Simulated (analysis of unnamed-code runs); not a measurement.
# Configuration-coordinate diagram: V_O(1) in TaAlO₄

An O vacancy (V_O(1)) in TaAlO₄ (C2/m), in a supercell of 144 atoms, LDA. The upper curve is the defect before it captures an electron that waits at the conduction-band edge, the lower one after the capture. Points are runs on the straight line between the two relaxed structures, lines harmonic fits.

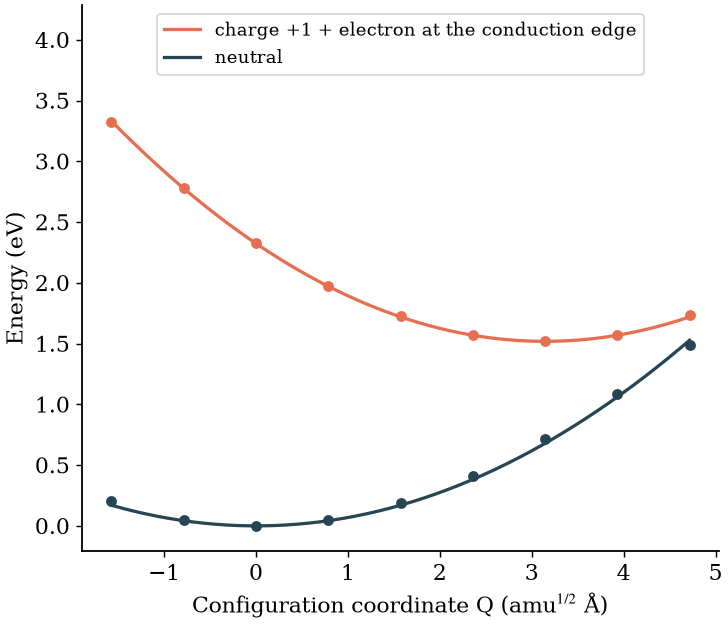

The two minima lie 3.15 amu¹ᐟ² Å apart, and the upper one is 1.52 eV higher. That 1.52 eV is the energy set free when the electron is captured; LDA makes gaps too small as a rule, so the true one is probably larger. The fitted curves cross 0.35 eV above the upper minimum, at Q = 5.22, beyond the computed points, so that figure rests on the fits. The curvatures amount to vibrations of 24 meV below and 26 meV above; with the relaxation energies of 0.71 and 0.81 eV this gives Huang–Rhys factors of 29.7 and 31.0. The host's structure is taken as given; whether TaAlO₄ has it at room conditions isn't tested. One effective coordinate stands for all vibrations here.

Measured cost of this study's runs, whether or not they are used above, all on 4 threads of Arm Neoverse V1, shared host:

| run | level | formula | atoms | charge | k-mesh | cutoff | runs | wall time |
| --- | --- | --- | --- | --- | --- | --- | --- | --- |
| SCF | LDA | TaAlO4 | 12 | 0 | 8×8×5 | 420 eV | 1 | 7.7 s |
| SCF | LDA | TaAlO4 | 144 | 0 | 1×1×1 | 420 eV | 1 | 30 s |
| relaxation of atoms | LDA | TaAlO4 | 144 | 0 | 1×1×1 | 420 eV | 2 | 94 s to 2.1 min each |
| relaxation of atoms | LDA, spin-polarised | Ta24Al24O95 | 143 | +1 | 1×1×1 | 420 eV | 1 | 6.4 min |
| relaxation of atoms | LDA | Ta24Al24O95 | 143 | 0 | 1×1×1 | 420 eV | 1 | 3.4 min |
| write-host-input (post-processing) | LDA | TaAlO4 | 12 | 0 | – | – | 2 | 0.79 to 1.1 s each |
| relaxation of atoms | LDA | TaAlO4 | 36 | 0 | 1×2×2 | 420 eV | 1 | 22 s |
| SCF and fields at the nuclei | LDA, spin-polarised | Ta24Al24O95 | 143 | +1 | 1×1×1 | 420 eV | 1 | 2.5 min |
| SCF | LDA | Ta24Al24O95 | 143 | 0 | 1×1×1 | 420 eV | 2 | 47 to 54 s each |
| SCF | LDA | TaAlO4 | 36 | 0 | 1×2×2 | 420 eV | 1 | 9.1 s |
| SCF and bands | LDA | TaAlO4 | 12 | 0 | 8×8×5 | 420 eV | 1 | 53 s |
| place-levels (post-processing) | LDA | Ta24Al24O95 | 143 | 0 | – | – | 1 | 0.37 s |
| SCF, from a saved state | LDA, spin-polarised | Ta24Al24O95 | 143 | +1 | 1×1×1 | 420 eV | 9 | 44 s to 1.9 min each |
| SCF, from a saved state | LDA | Ta24Al24O95 | 143 | 0 | 1×1×1 | 420 eV | 9 | 21 to 62 s each |

Each time is that of one step. Some steps read the files of earlier runs, which need not all be listed here.
